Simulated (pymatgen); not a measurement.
# EuF₂ seen with X-rays and with neutrons

EuF₂, cubic, space group Fm3̄m (No. 225); a = 5.796 Å. The two patterns below are simulations from the same structure, for Cu Kα₁ radiation (1.5406 Å) and neutrons of 1.594 Å (without magnetic scattering). The axis d doesn’t depend on the wavelength, so lines of the same planes stand at the same place.

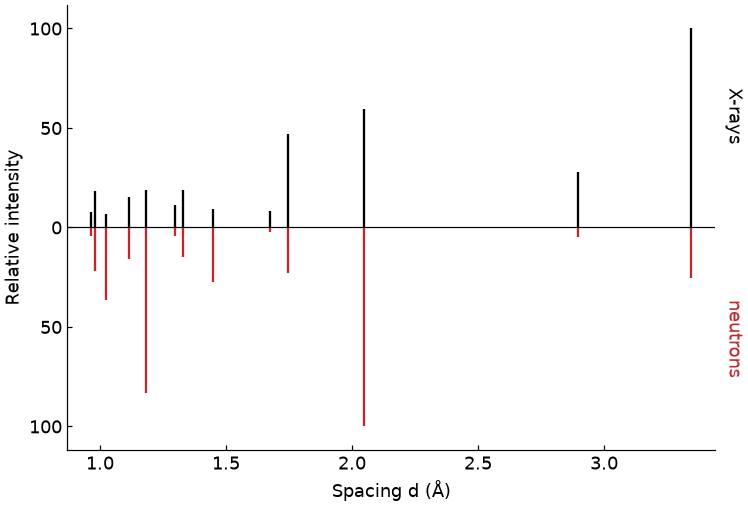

In the range that both cover, (111) (d = 3.346 Å) is the strongest line with X-rays and (220) (d = 2.049 Å) with neutrons. (422) goes from 19 % with X-rays to 83 % with neutrons. (111) goes from 100 % with X-rays to 26 % with neutrons. X-rays scatter from electrons, so Eu with 63 of them outweighs F with 9, and the atoms' scattering falls off towards small d. Neutrons scatter from nuclei, without such a fall-off, and with scattering lengths that have nothing to do with the number of electrons: 7.2 fm for Eu and 5.7 fm for F. Both patterns are scaled to their strongest line in the range shown; lines under about 2 % are missing.

What the underlying runs cost (pymatgen, EuF2), all on 1 thread of Arm Neoverse V1, shared host:

| run | wall time |
| --- | --- |
| X-ray powder pattern | 1.6 s |
| neutron powder pattern | 1.6 s |
